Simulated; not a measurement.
**Li2CuO2: parallel and opposed starts**

Does Li2CuO2 prefer parallel or opposed moments?

Calculated with an electronic-structure code; PBE with U = 6 eV on Cu d; plane-wave spin-polarised DFT, collinear, PAW, self-consistent single point; PAW set soft_1.

**What experiment says.**

“Oxygen Moment Formation and Canting in Li2CuO2” (2003, arxiv:cond-mat/0308209) quotes from earlier work for Li2CuO2, orthorhombic Immm (polycrystalline, earlier study, 1.5 K): moment (ordered moment attributed solely to Cu) 0.96 ± 0.04 μB [earlier literature powder value; whole moment attributed to Cu, oxygen moment neglected].

### Step 1. Starting point

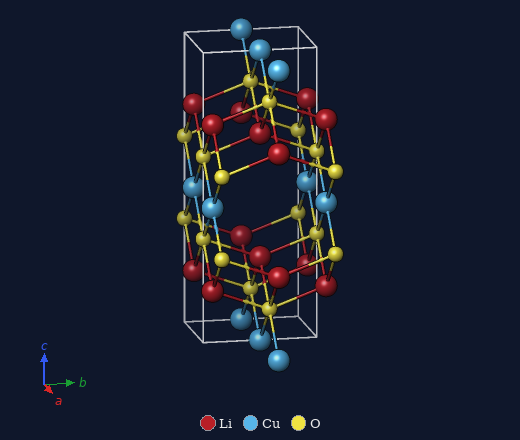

The cell as given, slightly off an axis (lithium red, copper blue, oxygen yellow). 2×1×1 cells are drawn. This picture shows the conventional cell, with its axes. Some periodic images of atoms are drawn too.

As a file:

```cif
data_structure
_symmetry_space_group_name_H-M 'P 1'
_symmetry_Int_Tables_number 1
_cell_length_a 5.2314
_cell_length_b 5.2314
_cell_length_c 5.2314
_cell_angle_alpha 148.270
_cell_angle_beta 139.113
_cell_angle_gamma 52.660
_cell_volume 49.01
loop_
_atom_site_label
_atom_site_type_symbol
_atom_site_fract_x
_atom_site_fract_y
_atom_site_fract_z
_atom_site_occupancy
Li1 Li 0.78690 0.28690 0.50000 1
Li2 Li 0.21310 0.71310 0.50000 1
Cu3 Cu 0.50000 0.00000 0.50000 1
O4 O 0.35770 0.35770 0.00000 1
O5 O 0.64230 0.64230 0.00000 1
```

### Step 2. Start 1: ferro +

The first start has every moment pointing the same way.

File input.yaml:

```yaml
crystal:
  lattice:
    - [-1.43011, 1.827235, 4.6887]
    - [1.43011, -1.827235, 4.6887]
    - [1.43011, 1.827235, -4.6887]
  atoms:
    - { symbol: Li, position: [0.7869, 0.2869, 0.5] }
    - { symbol: Li, position: [0.2131, 0.7131, 0.5] }
    - { symbol: Cu, position: [0.5, 0.0, 0.5], spin: 1.0 }
    - { symbol: O, position: [0.3577, 0.3577, 0.0] }
    - { symbol: O, position: [0.6423, 0.6423, 0.0] }
magnetization:
  spin_polarized: true
kpoints:
  mp_grid: { grid: [10, 10, 10] }
hamiltonian:
  xc: pbe
  hubbard:
    sites: [{ species: Cu, l: d, u_eff: 6.0 }]
    projectors: ortho-atomic
  pseudopotentials: { kind: paw, paw: { folder: soft_1 } }
scf:
  occupations: { method: fermi_dirac, width: 0.05 }
checkpoint:
  write: ground.run
  compress: false
  write_wavefunctions: false
  write_every: 100000
```

Run with:

```bash
$ dft run input.yaml --threads 4 --pin off --max-ram 8192MiB --backend cpu --events-out ev --progress --plain --runs-dir out
```

Numbers of over 12 decimals in the logs are rounded to 6 here.

Output:

```text
basis.fft_grid_basis auto: the FFT boxes are laid along the combinations [[1, 0, 1], [0, 1, 1], [0, 0, 1]] of the cell's own vectors, 3.654, 2.860 and 5.231 Å long. The dense box has 25×20×36 points. Along the cell's own vectors, as sized, it would have 36×36×36, 2.59 times as many. Of the 8 symmetry operations that the crystal satisfies within crystal.symmetry.tolerance (time reversal apart; of a slab, those that ke [...]
Engine: dft, aarch64-unknown-linux-gnu
Pseudopotentials: kind: paw
Pseudopotential: Li, paw, valence charge 3, recommended cutoff 420 eV (normal), soft_1/Li.paw
Pseudopotential: Cu, paw, valence charge 19, recommended cutoff 420 eV (normal), soft_1/Cu.paw
Pseudopotential: O, paw, valence charge 6, recommended cutoff 420 eV (normal), soft_1/O.paw
Functional definition: PBE
  parameter kappa = 0.804
  parameter beta = 0.066725
  exchange = pbe_x(kappa = kappa, mu = beta*pi^2/3)
  correlation = pbe_c(beta = beta)
Crystal: 5 atoms, lattice volume = 49.009 Å³
Basis set: ecut = 420 eV, 949 PW (Γ), FFT grids on a1+a3, a2+a3, a3
Bands: 24, of which v1, the nominal top of the filled ones, is band 19 counted from 1 (18 counted from 0)
Symmetry: 8 space group operations
Space group: Immm (ITA 71), of the structure as read, at distance tolerance 3.7e-5 Å
Magnetic group: BNS 71.533 (UNI 631), of the structure as read, at distance tolerance 3.7e-5 Å
k-points: 171 of 1000
Non-local potential: Li, projectors of the file, l = 0: 3, l = 1: 2, l = 2: 1
Non-local potential: Cu, projectors of the file, l = 0: 3, l = 1: 2, l = 2: 3, l = 3: 1
Non-local potential: O, projectors of the file, l = 0: 2, l = 1: 2, l = 2: 1
PAW form: soft (Blöchl's): semilocal exchange-correlation on the pseudo side does not see the compensation charge
PAW one-centre angular grid: Li, 110 points (default); XC on 96 Gauss nodes
PAW one-centre angular grid: Cu, 590 points (default); XC on 64 Gauss nodes
PAW one-centre angular grid: O, 110 points (default); XC on 64 Gauss nodes
Initial density: superposition of atomic densities (chi_scale 0.1, normalization cell, long waves kept (reshape's long-wave potential 0.11 eV rms))
Starting moments: Σ|m| = 1 μB on 1 of 5 sites
Initial wavefunctions: pseudopotential atomic-orbital guess
Functional: x = pbe(κ = 0.804, μ = 0.219515), c = pbe(β = 0.066725)
SCF iter   1: F=—  HF=-8170.667877 eV  |F-HF|=—  |Δ(HF+E_count)|=         —  Δρ=1.16e-1 (↑2.65e-2 ↓1.16e-1)  dr2=3.99e0  dr2_m=1.49e0  M=0.462 μB ∫|m|=0.491 μB  β_m=0.30  ethr=3.10e-3  ⟨swp⟩=5.0  Hψ=31109  notcnv=0
preconditioner: auto → Kerker (q_TF=auto, 2.603 Å⁻¹)  [metal: Δε(μ)=0.001 eV  Ē_g=13.959 eV  σ=0.050 eV  W_gap=0.00  n_scr=10 (ndim 8)  ℏωp=26.5 eV  f_vac=0.000  D(μ)=2.64/eV (n_scr^D=32)]
spin=Collinear: Kerker preconditioning applied to the charge; magnetization (m = ρ↑ − ρ↓) channel mixes plain (no charge-response kernel on spin).
SCF iter   2: F=—  HF=-8170.045077 eV  |F-HF|=—  |Δ(HF+E_count)|=   6.23e-1  Δρ=3.80e-2 (↑2.70e-2 ↓3.80e-2)  dr2=1.15e0  dr2_m=2.86e-1  M=0.813 μB ∫|m|=0.852 μB  β_m=0.30  ethr=3.10e-3  ⟨swp⟩=2.0  Hψ=17553  notcnv=0  defer=342
SCF iter   3: F=—  HF=-8170.192070 eV  |F-HF|=—  |Δ(HF+E_count)|=   1.47e-1  Δρ=2.51e-2 (↑2.08e-2 ↓2.51e-2)  dr2=9.27e-1  dr2_m=1.11e-1  M=0.931 μB ∫|m|=0.975 μB  β_m=0.30  ethr=3.10e-3  ⟨swp⟩=1.8  Hψ=10960  notcnv=0  defer=341
SCF iter   4: F=—  HF=-8170.365164 eV  |F-HF|=—  |Δ(HF+E_count)|=   1.73e-1  Δρ=1.97e-2 (↑1.67e-2 ↓1.97e-2)  dr2=2.03e-1  dr2_m=6.88e-2  M=0.940 μB ∫|m|=0.992 μB  β_m=0.30  ethr=2.50e-3  ⟨swp⟩=2.6  Hψ=15687  notcnv=0  defer=341
SCF iter   5: F=—  HF=-8170.363176 eV  |F-HF|=—  |Δ(HF+E_count)|=   1.99e-3  Δρ=1.91e-2 (↑1.41e-2 ↓1.91e-2)  dr2=3.71e-1  dr2_m=4.31e-2  M=0.997 μB ∫|m|=1.059 μB  β_m=1.00  ethr=5.47e-4  ⟨swp⟩=2.1  Hψ=17955  notcnv=0  defer=342
SCF iter   6: F=—  HF=-8170.310537 eV  |F-HF|=—  |Δ(HF+E_count)|=   5.26e-2  Δρ=9.88e-3 (↑6.26e-3 ↓9.88e-3)  dr2=4.38e-2  dr2_m=5.92e-3  M=0.999 μB ∫|m|=1.078 μB  β_m=0.30  ethr=5.47e-4  ⟨swp⟩=2.5  Hψ=13859  notcnv=0  defer=342
SCF iter   7: F=—  HF=-8170.370306 eV  |F-HF|=—  |Δ(HF+E_count)|=   5.98e-2  Δρ=3.52e-3 (↑3.52e-3 ↓3.10e-3)  dr2=2.37e-2  dr2_m=4.29e-4  M=1.000 μB ∫|m|=1.083 μB  β_m=1.00  ethr=1.18e-4  ⟨swp⟩=2.0  Hψ=14696  notcnv=0  defer=342
SCF iter   8: F=—  HF=-8170.404884 eV  |F-HF|=—  |Δ(HF+E_count)|=   3.46e-2  Δρ=5.91e-3 (↑1.86e-3 ↓5.91e-3)  dr2=2.11e-2  dr2_m=2.67e-3  M=1.000 μB ∫|m|=1.085 μB  β_m=0.30  ethr=6.40e-5  ⟨swp⟩=2.0  Hψ=13129  notcnv=0  defer=342
SCF iter   9: F=—  HF=-8170.408580 eV  |F-HF|=—  |Δ(HF+E_count)|=   3.70e-3  Δρ=1.34e-3 (↑1.12e-3 ↓1.34e-3)  dr2=2.24e-3  dr2_m=8.84e-5  M=1.000 μB ∫|m|=1.087 μB  β_m=1.00  ethr=5.70e-5  ⟨swp⟩=1.5  Hψ=11082  notcnv=0  defer=340
SCF iter  10: F=—  HF=-8170.419044 eV  |F-HF|=—  |Δ(HF+E_count)|=   1.05e-2  Δρ=4.06e-3 (↑1.38e-3 ↓4.06e-3)  dr2=7.07e-3  dr2_m=9.97e-4  M=1.000 μB ∫|m|=1.089 μB  β_m=1.00  ethr=6.06e-6  ⟨swp⟩=2.0  Hψ=15661  notcnv=0  defer=340
[...]
SCF iter  15: F=—  HF=-8170.433679 eV  |F-HF|=—  |Δ(HF+E_count)|=   4.53e-4  Δρ=3.78e-3 (↑3.24e-3 ↓3.78e-3)  dr2=1.90e-2  dr2_m=3.33e-5  M=1.000 μB ∫|m|=1.087 μB  β_m=0.30  ethr=6.06e-6  ⟨swp⟩=1.0  Hψ=8086  notcnv=0  defer=340
Mixer restart at iter 15: flushing history
spin-set hold released at iteration 15 (site moments contracting): the magnetisation degrees of freedom join the quasi-Newton model from the next iteration; the mixer history was flushed
SCF iter  16: F=—  HF=-8170.431832 eV  |F-HF|=—  |Δ(HF+E_count)|=   1.85e-3  Δρ=1.48e-3 (↑1.48e-3 ↓8.68e-4)  dr2=2.97e-3  dr2_m=5.41e-5  M=1.000 μB ∫|m|=1.086 μB  β_m=0.38  ethr=6.06e-6  ⟨swp⟩=2.0  Hψ=14864  notcnv=0  defer=340
SCF iter  17: F=—  HF=-8170.431596 eV  |F-HF|=—  |Δ(HF+E_count)|=   2.36e-4  Δρ=9.07e-4 (↑9.07e-4 ↓7.26e-4)  dr2=1.73e-3  dr2_m=4.38e-6  M=1.000 μB ∫|m|=1.087 μB  β_m=0.47  ethr=6.06e-6  ⟨swp⟩=1.0  Hψ=9783  notcnv=0  defer=343
SCF iter  18: F=—  HF=-8170.431230 eV  |F-HF|=—  |Δ(HF+E_count)|=   3.66e-4  Δρ=3.27e-4 (↑2.77e-4 ↓3.27e-4)  dr2=2.14e-4  dr2_m=2.42e-6  M=1.000 μB ∫|m|=1.087 μB  β_m=0.73  ethr=4.68e-6  ⟨swp⟩=2.3  Hψ=10496  notcnv=0  defer=343
SCF iter  19: F=—  HF=-8170.431270 eV  |F-HF|=—  |Δ(HF+E_count)|=   4.05e-5  Δρ=2.69e-4 (↑1.08e-4 ↓2.69e-4)  dr2=5.33e-5  dr2_m=7.30e-6  M=1.000 μB ∫|m|=1.087 μB  β_m=0.87  ethr=5.79e-7  ⟨swp⟩=2.0  Hψ=11442  notcnv=0  defer=343
SCF iter  20: F=—  HF=-8170.431275 eV  |F-HF|=—  |Δ(HF+E_count)|=   4.08e-6  Δρ=6.34e-5 (↑6.34e-5 ↓4.94e-5)  dr2=4.46e-6  dr2_m=5.23e-7  M=1.000 μB ∫|m|=1.087 μB  β_m=0.84  ethr=1.44e-7  ⟨swp⟩=2.2  Hψ=11766  notcnv=0  defer=343
SCF iter  21: F=—  HF=-8170.431276 eV  |F-HF|=—  |Δ(HF+E_count)|=   1.11e-6  Δρ=2.08e-5 (↑2.08e-5 ↓2.07e-5)  dr2=1.51e-6  dr2_m=5.36e-8  M=1.000 μB ∫|m|=1.087 μB  β_m=0.92  ethr=1.20e-8  ⟨swp⟩=2.0  Hψ=13151  notcnv=0  defer=343
SCF iter  22: F=—  HF=-8170.431276 eV  |F-HF|=—  |Δ(HF+E_count)|=   2.97e-8  Δρ=7.84e-6 (↑5.37e-6 ↓7.84e-6)  dr2=1.36e-7  dr2_m=2.63e-9  M=1.000 μB ∫|m|=1.087 μB  β_m=0.96  ethr=4.07e-9  ⟨swp⟩=2.0  Hψ=12072  notcnv=0  defer=343
SCF iter  23: F=-8170.431276 eV  HF=-8170.431276 eV  |F-HF|=5.13e-9  |Δ(HF+E_count)|=   2.78e-8  Δρ=3.65e-6 (↑2.18e-6 ↓3.65e-6)  dr2=2.49e-8  dr2_m=1.10e-9  M=1.000 μB ∫|m|=1.087 μB  ethr=2.70e-10  ⟨swp⟩=2.0  Hψ=15903  notcnv=0
SCF 1 converged in 23 iterations: F = -8170.431276 eV  dr2 = 2.49e-8
  greatest PAW one-centre occupation: 1.000 electrons in one spin orbital (limit 2), on the Li atom at site 1 (counted from 0), in its partial waves of l = 0
SCF converged after 23 iterations
Magnetization: 1.0000 μB (19.0000 up, 18.0000 down)
Absolute magnetization: 1.0747 μB (∫|ρ↑−ρ↓|, with the PAW one-centre terms)
Spin contamination: 0.0014 ħ² per cell (⟨S²⟩ above its minimum at these occupations)
Per-site moments (μB) at R_I (Å): [(0.00511256, 0.801947), (0.00511256, 0.801947), (0.598912, 0.806841), (0.179763, 0.801947), (0.179763, 0.801947)]
Free energy (F): -8170.431276 eV
Harris-Foulkes:  -8170.431276 eV  (|F-HF|=5.13e-9)
Internal energy: -8170.431273 eV  (E = F + TS)
E sigma→0 (E₀):  -8170.431274 eV
Entropy (-TS):   -0.000003 eV (-0.001 meV/atom)
Fermi energy:    6.948092 eV
--- Per-component energies (eV) ---
  E_band       = -730.283870
  E_kinetic    = 631.018238
  E_local      = -7110.077071  (includes V_loc(G=0)·N_el)
  E_nonlocal   = 954.559080
  E_hartree    = 2985.260749
  E_xc         = -230.941724
  E_vxc        = -295.981775  (∫ρ·V_xc dr)
  E_hubbard    = 0.914358  (on-site DFT+U / exact-exchange correction)
  E_vhub       = -26.396113  (the Hubbard potential's part of the band-sum identity)
  E_paw        = -2184.228847  (= ΣΔE_a)
  E_vpaw       = -853.929927  (= ΣTr[D̂ρ^β])
  E_aug_tail   = 0.003127  (compensation charges beyond the density's cutoff)
  E_ewald      = -3216.939185
  E_smearing   = -0.000003  (= −TS)
  E_closure    = 0.000000  (closes the sum)
  Σ components = -8170.431276   (vs F -8170.431276, Δ=0.00e0)
Occupation matrices written to <dir>
```

The job ended after 8.5 s (4 threads of Arm Neoverse V2, shared host; peak memory 0.69 GiB; 33 s of CPU time).

Reading the cycles: dr2 is the Hartree energy of the density residual (eV), the measure of convergence; HF is the Harris–Foulkes estimate of the energy, which meets the free energy F at convergence.

Site moment by atom:

```
atom  site moment (μB)
 Li1             0.005
 Li2             0.005
 Cu3             0.599
  O4             0.180
  O5             0.180
```

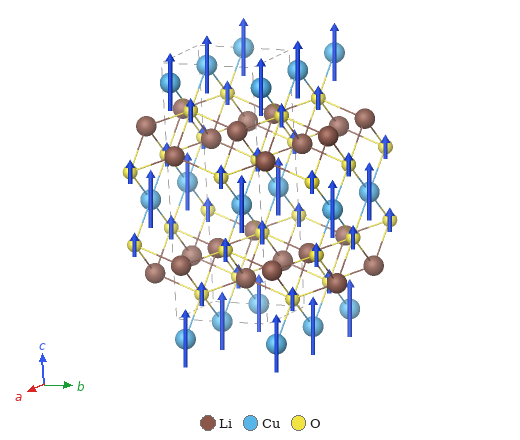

Site moment as arrows, the longest 0.599 μB. Up and down stand for the sign. Arrows give size and sign along the axis of quantisation, drawn up and down the page. Each arrow also spans its atom, so small moments look longer than they are. 2×2×1 conventional cells are drawn. Some periodic images of atoms are drawn too.

The run ends ferromagnetic, with moments up to 0.599 μB.

### Step 3. Order 2, typed as antiferro q=(1/2,1/2,1/2) +−

Wavevectors q are in fractions of the reciprocal vectors of the first cell as typed.

Now an order with opposed moments, at the same cutoff and smearing.

To compare like with like, the orbital state of the lowest run so far is carried over.

The cell is doubled to 10 atoms to hold this order.

File input.yaml:

```yaml
crystal:
  lattice:
    - [-2.86022, 3.65447, 9.3774]
    - [0.0, 0.0, 9.3774]
    - [0.0, 3.65447, 0.0]
  atoms:
    - { symbol: Li, position: [0.0, 0.2869, 0.5] }
    - { symbol: Li, position: [0.5, 0.2869, 0.5] }
    - { symbol: Li, position: [0.5, 0.7131, 0.5] }
    - { symbol: Li, position: [0.0, 0.7131, 0.5] }
    - { symbol: Cu, position: [0.0, 0.0, 0.5], spin: 1.0 }
    - { symbol: Cu, position: [0.5, 0.0, 0.5], spin: -1.0 }
    - { symbol: O, position: [0.0, 0.3577, 0.0] }
    - { symbol: O, position: [0.5, 0.3577, 0.0] }
    - { symbol: O, position: [0.0, 0.6423, 0.0] }
    - { symbol: O, position: [0.5, 0.6423, 0.0] }
magnetization:
  spin_polarized: true
kpoints:
  mp_grid: { grid: [5, 10, 10] }
hamiltonian:
  xc: pbe
  hubbard:
    occupation_matrices:
      a2_more:
        matrix:
          - [0.9956, 0.0, 0.0, -0.0062, 0.0]
          - [0.0, 0.9946, 0.0, 0.0, 0.0]
          - [0.0, 0.0, 0.998, 0.0, 0.0]
          - [-0.0062, 0.0, 0.0, 0.9825, 0.0]
          - [0.0, 0.0, 0.0, 0.0, 0.998]
      a2_less:
        matrix:
          - [0.995, 0.0, 0.0, -0.0074, 0.0]
          - [0.0, 0.4652, 0.0, 0.0, 0.0]
          - [0.0, 0.0, 0.998, 0.0, 0.0]
          - [-0.0074, 0.0, 0.0, 0.9799, 0.0]
          - [0.0, 0.0, 0.0, 0.0, 0.998]
    sites:
      - { site: 4, l: d, u_eff: 6.0, starting_ns: [{ spin: up, occupation_matrix: a2_more }, { spin: down, occupation_matrix: a2_less }] }
      - { site: 5, l: d, u_eff: 6.0, starting_ns: [{ spin: up, occupation_matrix: a2_less }, { spin: down, occupation_matrix: a2_more }] }
    projectors: ortho-atomic
  pseudopotentials: { kind: paw, paw: { folder: soft_1 } }
scf:
  occupations: { method: fermi_dirac, width: 0.05 }
  lower_state_search: "off"
checkpoint:
  write: ground.run
  compress: false
  write_wavefunctions: false
  write_every: 100000
```

Output:

```text
[...]
Crystal: 10 atoms, lattice volume = 98.018 Å³
Basis set: ecut = 420 eV, 1903 PW (Γ)
Bands: 48, of which v1, the nominal top of the filled ones, is band 37 counted from 1 (36 counted from 0)
Symmetry: 8 space group operations
[...]
k-points: 108 of 500
[...]
Starting moments: Σ|m| = 2 μB on 2 of 10 sites
Starting magnetic order: antiferromagnet; a translation exchanges its spin sublattices: spin-degenerate at every k-point
[...]
SCF iter   1: F=—  HF=-16341.597641 eV  |F-HF|=—  |Δ(HF+E_count)|=         —  Δρ=5.51e-2 (↑5.51e-2 ↓5.51e-2)  dr2=5.00e0  dr2_m=1.00e0  M=0.000 μB ∫|m|=1.929 μB  β_m=0.30  ethr=3.10e-3  ⟨swp⟩=5.6  Hψ=17890  notcnv=0  defer=111
[...]
spin=Collinear: Resta preconditioning applied to the charge; magnetization (m = ρ↑ − ρ↓) channel mixes plain (no charge-response kernel on spin).
SCF iter   2: F=—  HF=-16340.872467 eV  |F-HF|=—  |Δ(HF+E_count)|=   7.25e-1  Δρ=2.95e-2 (↑2.95e-2 ↓2.95e-2)  dr2=2.53e0  dr2_m=3.27e-1  M=0.000 μB ∫|m|=2.015 μB  β_m=0.30  ethr=3.10e-3  ⟨swp⟩=2.0  Hψ=9004  notcnv=0  defer=480
[...]
SCF iter  14: F=-16340.873382 eV  HF=-16340.873382 eV  |F-HF|=1.43e-8  |Δ(HF+E_count)|=   4.39e-7  Δρ=5.11e-6 (↑5.11e-6 ↓5.11e-6)  dr2=9.82e-8  dr2_m=1.08e-9  M=0.000 μB ∫|m|=2.125 μB  ethr=1.35e-10  ⟨swp⟩=2.5  Hψ=9800  notcnv=0
SCF 1 converged in 14 iterations: F = -16340.873382 eV  dr2 = 9.82e-8
[...]
SCF converged after 14 iterations
Magnetization: 0.0000 μB (37.0000 up, 37.0000 down)
Absolute magnetization: 2.1005 μB (∫|ρ↑−ρ↓|, with the PAW one-centre terms)
[...]
Per-site moments (μB) at R_I (Å): [(0.00539857, 0.801947), (-0.00539857, 0.801947), (-0.00539857, 0.801947), (0.00539857, 0.801947), (0.593696, 0.806841), (-0.593696, 0.806841), (-0.170914, 0.801947), (0.170914, 0.801947), (-0.170914, 0.801947), (0.170914, 0.801947)]
Free energy (F): -16340.873382 eV
[...]
Internal energy: -16340.873381 eV  (E = F + TS)
E sigma→0 (E₀):  -16340.873382 eV
Entropy (-TS):   -0.000000 eV (-0.000 meV/atom)
Fermi energy:    6.983626 eV
[...]
--- Specified on-site occupations, and those of the state reported ---
  electrons in the specified blocks: 18.8096 specified, 18.8218 found
  site 5 (l=d) ↑: largest change of an orbital's occupation 0.0032; electrons 4.4361 specified, 4.4414 found; spectral distance 0.0035
  site 4 (l=d) ↓: largest change of an orbital's occupation 0.0032; electrons 4.4361 specified, 4.4414 found; spectral distance 0.0035
[...]
Occupation matrices written to <dir>
```

The job ended after 9.6 s (4 threads; peak memory 1.1 GiB).

Site moment by atom:

```
atom  site moment (μB)
 Li1             0.005
 Li2            -0.005
 Li3            -0.005
 Li4             0.005
 Cu5             0.594
 Cu6            -0.594
  O7            -0.171
  O8             0.171
  O9            -0.171
 O10             0.171
```

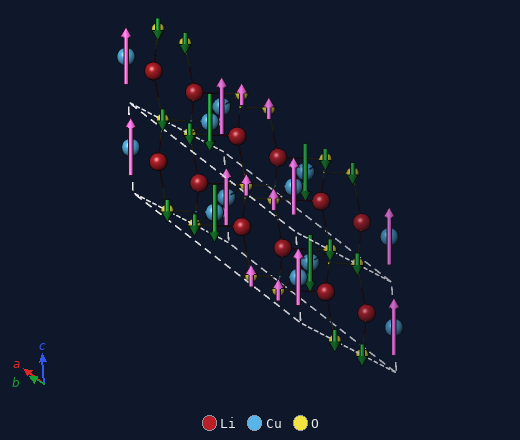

Site moment as arrows, the longest 0.594 μB. Up and down stand for the sign. Arrows give size and sign along the axis of quantisation, drawn up and down the page. Each arrow also spans its atom, so small moments look longer than they are. The two directions have two colours. Bonds to atoms that aren't drawn are left out. 1×1×2 cells are drawn. Some periodic images of atoms are drawn too.

The run ends antiferromagnetic, with moments up to 0.594 μB, 1.08 meV an atom below the first run in free energy.

(Part 1 of 2 ends here.)

[Logs and program files are shortened in this print: banners, set-up blocks, solver, clock and traceback lines can be left out without a mark of their own.]

[Logs are printed without paths, hosts, clocks, repeated set-up lines and the standing remarks that a program may print on its own settings, such as how far it seeks lower states.]

[Hosts, paths, dates, database ids (printed as entryN), source tags and the programs' standing remarks are cut or masked in the printed files.]

[Where a cell is said to come from a database of computed structures, the database is the Materials Project.]
